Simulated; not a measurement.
# From PBEsol to G0W0: HfIN (layers cut from the bulk crystal), part 2 of 2

How far does one-shot GW move the PBEsol gap of HfIN (layers cut from the bulk crystal)?

PBEsol, then G0W0 on it, plane waves, PAW. Known limits of the many-body steps: not at the basis limit; coarse mesh for a sheet; no spin-orbit coupling.

So far. Step 3 (Bands along the symmetry lines): The gap is indirect, with the least direct gap 1.23 eV higher.

### 4. The quasiparticle correction

G0W0 replaces the xc potential by the self-energy, built once from these orbitals. Only a window of levels is corrected, while the sums run over the empty bands that the input names. This step takes PAW set soft_1 files.

This step: G0W0 on PBEsol, plane waves, PAW; PAW set soft_1.

Input file input.yaml:

```yaml
crystal:
  lattice:
    - [3.6411327964, 0.0, 0.0]
    - [-1.8205663982, 3.1533135003, 0.0]
    - [0.0, 0.0, 36.9]
  atoms:
    - { symbol: I, position: [0.6069530733, 0.3930469267, 0.406882821] }
    - { symbol: Hf, position: [0.27361974, 0.72638026, 0.4657295367] }
    - { symbol: "N", position: [0.9402864067, 0.0597135933, 0.4764556396] }
    - { symbol: "N", position: [0.27361974, 0.72638026, 0.5235443604] }
    - { symbol: Hf, position: [0.9402864067, 0.0597135933, 0.5342704633] }
    - { symbol: I, position: [0.6069530733, 0.3930469267, 0.593117179] }
  periodic: [true, true, false]
kpoints:
  mp_grid: { grid: [6, 6, 1] }
hamiltonian:
  xc: pbesol
  pseudopotentials: { kind: paw, paw: { folder: soft_1 }, xc_functional: pbe }
scf:
  occupations: { method: fixed }
  convergence: { dr2_threshold: 1.0e-10 }
gw:
  n_empty_bands: 504
  ecut_chi: 65.0
  qp_bands: [v2, c2]
  qp_kpoints: band_edges
  screening: { model: contour_deformation }
```

Started as:

```
> dft run input.yaml --threads 2 --pin off --max-ram 92160MiB --backend cuda --events-out ev --progress --plain --runs-dir out --devices 1 --max-vram 13GiB
```

Numbers of over 12 decimals in the logs are rounded to 6 here.

Log:

```text
GPUs: using 1 of 1 available (devices: 1).
[...]
GPU FFT provider: cuFFT
GPU libraries: cuBLAS 13.8.2, cuFFT 12.4.0, cuSOLVER 12.3.4
Crystal: 6 atoms, lattice volume = 423.672 Å³
Basis set: ecut = 420 eV, 8163 PW (Γ)
Bands: 58, of which v1, the nominal top of the filled ones, is band 48 counted from 1 (47 counted from 0)
Symmetry: 12 space group operations
[...]
k-points: 7 of 36
[...]
GPU buffer pool allocated for 156250 grid points (all kernels)
[...]
SCF iter   1: F=—  HF=-46834.779045 eV  |F-HF|=—  |Δ(HF+E_count)|=         —  Δρ=6.36e-2  dr2=2.77e1  ethr=3.10e-3  ⟨swp⟩=6.3  Hψ=1703  notcnv=0  defer=54
[...]
SCF iter  15: F=-46828.132806 eV  HF=-46828.132806 eV  |F-HF|=8.73e-10  |Δ(HF+E_count)|=  8.73e-11  Δρ=2.60e-8  dr2=1.15e-11  ethr=1.00e-12  ⟨swp⟩=2.0  Hψ=756  notcnv=0
SCF 1 converged in 15 iterations: F = -46828.132806 eV  dr2 = 1.15e-11
[...]
the band table was solved once the SCF had ended and its energy, with any forces and stress, was formed, with the checks that follow a solve (2184 applications of the Hamiltonian). They found nothing against the state; the energy, forces and stress were not computed again (output.eigenvalues in the input reference)
[...]
G₀W₀ screening: q 1/7
[... further progress lines ...]
SCF converged after 15 iterations
Free energy (F): -46828.132806 eV
[...]
Internal energy: -46828.132806 eV  (E = F + TS)
E sigma→0 (E₀):  -46828.132806 eV
Fermi energy:    -4.912079 eV
[...]
--- Band table (eV; the first three rows and the last of 7) ---
  k-point 0: bands = [... 44 lower, -5.0645, -5.0645, -4.9121, -4.9121, -2.8012, -2.7280, -2.7280, -1.5989 (-1.5989°), ... 6 higher]
  k-point 1: bands = [... 44 lower, -6.5985, -5.6846, -5.6311, -5.3574, -2.5662, -2.4348, -1.9229, -1.2076 (-1.2076°), ... 6 higher]
  k-point 2: bands = [... 44 lower, -7.3322, -6.3527, -6.3358, -6.0690, -2.2284, -2.1818, -1.7970, -1.1926, ... 6 higher]
  k-point 6: bands = [... 44 lower, -8.0793, -7.2516, -7.2516, -6.2042, -4.0276, -2.7020, -1.4468, -1.4468, ... 6 higher]
  ° read free of the cell's end (the report's vacuum.weakly_bound_levels)
--- G₀W₀: contour deformation, 7 samples at zero and on the imaginary axis and 2 off it, 36 q-points, 504 empty bands' worth ---
  eigenvalues of the whole cell's RPA ε∞ on this k-mesh (on a slab, of 1 + 4πα/V) = 1.2314, 2.8401, 2.8401; static W/v taken at q = 0 is 0.516680
  gw.qp_kpoints: band_edges: 6 of 7 stored k-points solved, in 1 pass; an edge of the gap read off the rows below is read off those points alone
    valence top: of the k-points left out ik 4 came nearest to being solved in a further pass, in band 48 (counted from 1, as in the quasiparticle table): it holds the edge there only if its correction is more favourable than any solved in that band by at least 0.656 eV; those differ by 0.444 eV
    conduction bottom: of the k-points left out ik 4 came nearest to being solved in a further pass, in band 49 (counted from 1, as in the quasiparticle table): it holds the edge there only if its correction is more favourable than any solved in that band by at least 1.117 eV; those differ by 0.375 eV
    ik  band        ε_KS         Σx   Σc(E_QP)       V_xc       Z   E_QP_lin       E_QP  E_QP is
     0    47     -4.9121   -18.5211     1.5578   -16.4142  0.7875    -5.4659    -5.4613  root
     0    48     -4.9121   -18.5211     1.5578   -16.4142  0.7875    -5.4659    -5.4613  root
     0    49     -2.8012    -8.2619    -3.8164   -12.7103  0.8041    -2.1634    -2.1692  root
     0    50     -2.7280   -11.1423    -4.5117   -16.6704  0.7828    -1.6921    -1.7117  root
     1    47     -5.6311   -17.7706     1.4589   -15.7345  0.7827    -6.2142    -6.2083  root
     1    48     -5.3574   -18.2511     1.6081   -16.0794  0.7836    -5.9263    -5.9210  root
     1    49     -2.5662   -11.0025    -4.2282   -16.2143  0.7847    -1.5648    -1.5826  root
     1    50     -2.4348   -11.7148    -4.3575   -17.0745  0.7800    -1.4130    -1.4327  root
     2    47     -6.3358   -17.6487     1.7287   -15.2673  0.7747    -6.9968    -6.9884  root
     2    48     -6.0690   -18.2395     1.8503   -15.7958  0.7759    -6.6693    -6.6624  root
     2    49     -2.2284   -10.9531    -4.1882   -16.1487  0.7801    -1.2004    -1.2211  root
     2    50     -2.1818   -11.8385    -4.4266   -17.2973  0.7769    -1.1265    -1.1495  root
     3    47     -6.5352   -17.8621     1.9292   -15.2520  0.7719    -7.2257    -7.2160  root
     3    48     -6.4276   -18.6971     2.0518   -16.1022  0.7697    -6.9762    -6.9706  root
     3    49     -2.9445   -10.1964    -4.0907   -15.2297  0.7871    -1.9860    -2.0019  root
     3    50     -2.0217   -11.8231    -4.6561   -17.5471  0.7718    -0.9258    -0.9538  root
     5    47     -6.8242   -20.1776     2.7210   -17.1006  0.7582    -7.1829    -7.1803  root
     5    48     -6.4365   -20.7556     2.7248   -17.7679  0.7611    -6.7006    -6.6994  root
     5    49     -3.4003   -11.0779    -3.9476   -16.0052  0.7870    -2.4043    -2.4207  root
     5    50     -2.1504   -10.9211    -4.3586   -16.2636  0.7805    -1.1451    -1.1665  root
     6    47     -7.2516   -19.9645     2.9337   -16.6283  0.7494    -7.6579    -7.6541  root
     6    48     -6.2042   -21.8258     2.9989   -18.6778  0.7600    -6.3536    -6.3533  root
     6    49     -4.0276   -11.4397    -3.6195   -15.9962  0.7905    -3.0775    -3.0905  root
     6    50     -2.7020   -10.6145    -4.3765   -15.9526  0.7864    -1.7217    -1.7405  root
```

Run time: 58 s. Hardware: 1 × NVIDIA H100 80GB HBM3 (shared by 6 runs) with 2 threads of AMD EPYC 7R13 (Zen 3), shared host; peak memory 2.1 GiB.

Numbers from this step:

```
bands summed                                 : 552
plane waves in the screening matrix          : 547
q-points in the mesh                         : 36
G0W0 gap on the mesh                         : 2.371 eV
k of the valence top                         : 0, 0, 0
k of the conduction bottom                   : 0.3333, 0.3333, 0
starting gap on the mesh                     : 0.8845 eV
Z at the valence top                         : 0.7875
Z at the conduction bottom                   : 0.7905
least direct G0W0 gap on the computed points : 3.263 eV
```

The gap on the mesh goes from 0.88 eV to 2.37 eV, a correction of +1.49 eV. Between the two edge states, bare exchange in place of the xc potential would open the gap by 6.66 eV, and correlation takes back 5.18 eV.

Limits: finite bands, cutoff and mesh; coarse mesh for a sheet; no spin-orbit coupling. v1 is the top filled band, c1 the lowest empty one. Levels before and after the correction, in eV, zero at the valence-band top of each column:

```csv
,conduction bottom,valence top
Kohn-Sham,0.88,0.00
G0W0,2.37,0.00
```

```csv
,level,occupation,energy (eV)
Kohn-Sham,Γ v2-v1,2,0.000
Kohn-Sham,Γ c1,0,2.111
Kohn-Sham,Γ c2,0,2.184
Kohn-Sham,(0.333 0.333 0) v2,2,-2.339
Kohn-Sham,(0.333 0.333 0) v1,2,-1.292
Kohn-Sham,(0.333 0.333 0) c1,0,0.884
Kohn-Sham,(0.333 0.333 0) c2,0,2.210
G0W0,Γ v2-v1,2,0.000
G0W0,Γ c1,0,3.292
G0W0,Γ c2,0,3.750
G0W0,(0.333 0.333 0) v2,2,-2.193
G0W0,(0.333 0.333 0) v1,2,-0.892
G0W0,(0.333 0.333 0) c1,0,2.371
G0W0,(0.333 0.333 0) c2,0,3.721
```

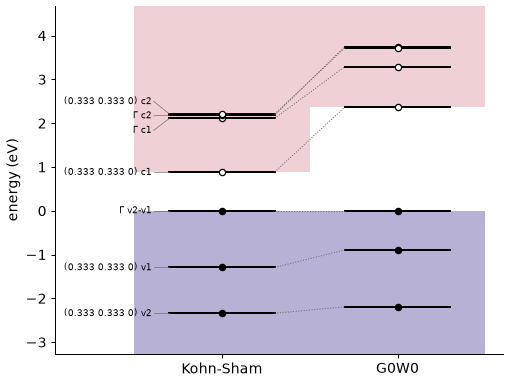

Levels before and after the correction. Shaded: valence and conduction bands. Filled marks are occupied levels, open marks empty ones.

How the two edges are built up, in eV (the quasiparticle level is the starting level plus Σx plus Σc less Vxc):

```csv
run,edge,start,Σx,Σc,Vxc,Z,QP
G0W0,valence top,-4.91,-18.52,1.56,-16.41,0.79,-5.46
G0W0,conduction bottom,-4.03,-11.44,-3.62,-16.00,0.79,-3.09
```

### 5. Spin-orbit coupling

The many-body steps leave out spin-orbit coupling, so its effect is taken from a two-component run, with twice the bands.

This step: DFT, PBEsol with spin-orbit coupling, plane waves, PAW; PAW set soft_1.

input.yaml: that of step 4 with these lines changed.

```diff
@@ -15,13 +15,21 @@
   mp_grid: { grid: [6, 6, 1] }
+  band_path:
+    path: [[0.0, 0.0, 0.0], [0.5, 0.0, 0.0], [0.3333333333, 0.3333333333, 0.0]]
+    npoints: 1
 hamiltonian:
   xc: pbesol
-  pseudopotentials: { kind: paw, paw: { folder: soft_1 }, xc_functional: pbe }
+  pseudopotentials: { kind: paw_fr, paw: { folder: soft_1 }, xc_functional: pbe }
 scf:
-  occupations: { method: fixed }
-  convergence: { dr2_threshold: 1.0e-10 }
-gw:
-  n_empty_bands: 504
-  ecut_chi: 65.0
-  qp_bands: [v2, c2]
-  qp_kpoints: band_edges
-  screening: { model: contour_deformation }
+  occupations: { method: fermi_dirac, width: 0.02 }
+  n_extra_bands: 12
+magnetization:
+  noncollinear: true
+  spin_orbit: true
+output:
+  eigenvalues: true
+  forces: true
+  stress: true
+  write_density: true
+  write_potential: true
+  elf: true
+  volumetric_format: npy
```

Log:

```text
[...]
GPUs: using 1 of 1 available (devices: 1).
[...]
non-collinear run that drives no moment, with spin-orbit: no starting moment large enough to seed its density (crystal.atoms[].spin), no starting occupations that ask for one, no magnetisation constraint and no magnetic field, so the semilocal B_xc is pinned to zero
[...]
GPU FFT provider: cuFFT
GPU libraries: cuBLAS 13.8.2, cuFFT 12.4.0, cuSOLVER 12.3.4
Crystal: 6 atoms, lattice volume = 423.672 Å³
Basis set: ecut = 420 eV, 8163 PW (Γ), exchange–correlation on 50×50×500 points (8 copies of the dense FFT grid, shifted against one another)
Bands: 108, of which v1, the nominal top of the filled ones, is band 96 counted from 1 (95 counted from 0)
Symmetry: 12 space group operations + 12 with time reversal
[...]
k-points: 7 of 36
Projection manifold: j_resolved (fully-relativistic pseudo-atomic orbitals)
[...]
GPU buffer pool allocated for 156250 grid points (all kernels)
[...]
SCF iter   1: F=—  HF=-46877.263195 eV  |F-HF|=—  |Δ(HF+E_count)|=         —  Δρ=6.34e-2  dr2=2.90e1  dr2_m=0.00e0 (ungated)  ethr=3.10e-3  |M|=0.00e0 ∫|m|=0.00e0 μB  |m|>n=0.0e0 m-floor=0.0e0 τ_xc=0.0e0  β_m=0.30  ⟨swp⟩=11.0  Hψ=2532  notcnv=0  defer=4
[...]
spin=Noncollinear: Resta preconditioning applied to the charge; magnetization (m_x, m_y, m_z) channels mix plain (no charge-response kernel on spin).
[...]
site 1: m = (+0.0000, +0.0000, +0.0000) μB, |m| = 0.0000 μB  (R = 0.88 Å)
  site 2: m = (+0.0000, +0.0000, +0.0000) μB, |m| = 0.0000 μB  (R = 0.88 Å)
  site 3: m = (+0.0000, +0.0000, +0.0000) μB, |m| = 0.0000 μB  (R = 0.88 Å)
  site 4: m = (+0.0000, +0.0000, +0.0000) μB, |m| = 0.0000 μB  (R = 0.88 Å)
  site 5: m = (+0.0000, +0.0000, +0.0000) μB, |m| = 0.0000 μB  (R = 1.25 Å)
Free energy (F): -46870.514971 eV
[...]
Internal energy: -46870.514971 eV  (E = F + TS)
E sigma→0 (E₀):  -46870.514971 eV
Entropy (-TS):   -0.000000 eV (-0.000 meV/atom)
Fermi energy:    -4.259341 eV
[...]
--- Forces (eV/Å), atoms counted from 1 ---
  atom   1  I     -0.00000000     0.00000000    -0.11615989
  atom   2  Hf    -0.00000000     0.00000000    -0.01765527
  atom   3  N      0.00000000    -0.00000000    -0.00952026
  atom   4  N      0.00000000     0.00000000     0.00952026
  atom   5  Hf     0.00000000    -0.00000000     0.01765527
  atom   6  I     -0.00000000    -0.00000000     0.11615989
  max |Σ_I F_I| component: 1.39e-17 eV/Å
--- 2D stress c σ (N/m, compression-positive) ---
        2.091964       0.000000       0.000000
        0.000000       2.091964       0.000000
        0.000000       0.000000       0.000000
  P = ½ c Tr σ = 2.0920 N/m
--- Band table (eV; the first three rows and the last of 7) ---
  k-point 0: bands = [... 92 lower, -4.6675, -4.6675, -4.4871, -4.4871, -2.8595, -2.8595, -2.6662, -2.6662, ... 8 higher]
  k-point 1: bands = [... 92 lower, -5.4947, -5.4947, -5.2009, -5.2009, -2.5475, -2.5475, -2.4205, -2.4205, ... 8 higher]
  k-point 2: bands = [... 92 lower, -6.2300, -6.2300, -5.9267, -5.9267, -2.2643, -2.2643, -2.1230, -2.1230, ... 8 higher]
  k-point 6: bands = [... 92 lower, -7.1134, -7.1134, -6.1741, -6.1741, -4.0177, -4.0177, -2.6620, -2.6620, ... 8 higher]
  ° read free of the cell's end (the report's vacuum.weakly_bound_levels)
[key lines of the parts left out:]
SCF converged after 11 iterations
Magnetization: |M| = 0.0000 μB,  M = (+0.0000, +0.0000, +0.0000) μB
```

Wall time 16 s (1 × NVIDIA H100 80GB HBM3 (shared by 6 runs) with 2 threads); peak memory 1.4 GiB; 13 s of CPU time.

Numbers from this step:

```
gap                             : 0.4694 eV
valence top at                  : Γ
conduction bottom at            : K
least direct gap                : 1.628 eV
cell height                     : 36.9 Å
thickness between outer atoms   : 6.872 Å
ionisation potential (top face) : 4.487 eV
electron affinity (top face)    : 4.018 eV
```

The gap stands −0.42 eV against PBEsol.

With spin-orbit coupling the PBEsol gap goes from 0.884 eV to 0.469 eV, a change of −0.415 eV, read at the same corners and edge points and on the mesh. Added to the G0W0 gap, 2.371 eV, it gives 1.956 eV.

### 6. Summary of results

```json
{
  "PBEsol gap": "0.88 eV, indirect",
  "G0W0 gap on the mesh": "2.37 eV, from k = Γ to k = (0.333, 0.333, 0.000)",
  "with the spin-orbit change": "1.96 eV",
  "GW settings": "6×6×1 mesh, 504 empty bands, screening to 65 eV, PAW set soft_1 files",
  "known limits": "not at the basis limit; coarse mesh for a sheet"
}
```

In words: G0W0 changes the gap by +1.49 eV, from 0.88 eV to 2.37 eV on the mesh: the valence edge shifts by −0.55 eV and the conduction edge by +0.94 eV on the run's own scale; in a sheet such absolute shifts are far from their band limit. Z is 0.79 and 0.79 at the edges, as usual for well-defined quasiparticles. The GW step took 58 s, about 4.0 times the 14 s of the PBEsol step. The run is at finite bands, cutoff and mesh; with a second rung (255 bands and 36 eV gave 2.27 eV, 552 bands and 65 eV 2.37 eV), a line in one over the bands estimates the limit at 2.46 eV on this mesh. The mesh in the plane is coarse for a sheet; gap and any exciton binding can still move on denser ones.

[Paths, hosts, dates, memory and timing lines, banners, echoed tables and standing remarks are left out of the program output.]

[Logs are printed without paths, hosts, clocks, repeated set-up lines and the standing remarks that a program may print on its own settings, such as how far it seeks lower states.]

[Runs of the session that timed out or met a known fault of the program may be left out.]

[Cells called generated may have been cut or substituted from an entry of the Crystallography Open Database or the Materials Project.]

[Hosts, paths, dates, database ids (printed as entryN), source tags and the programs' standing remarks are cut or masked in the printed files.]
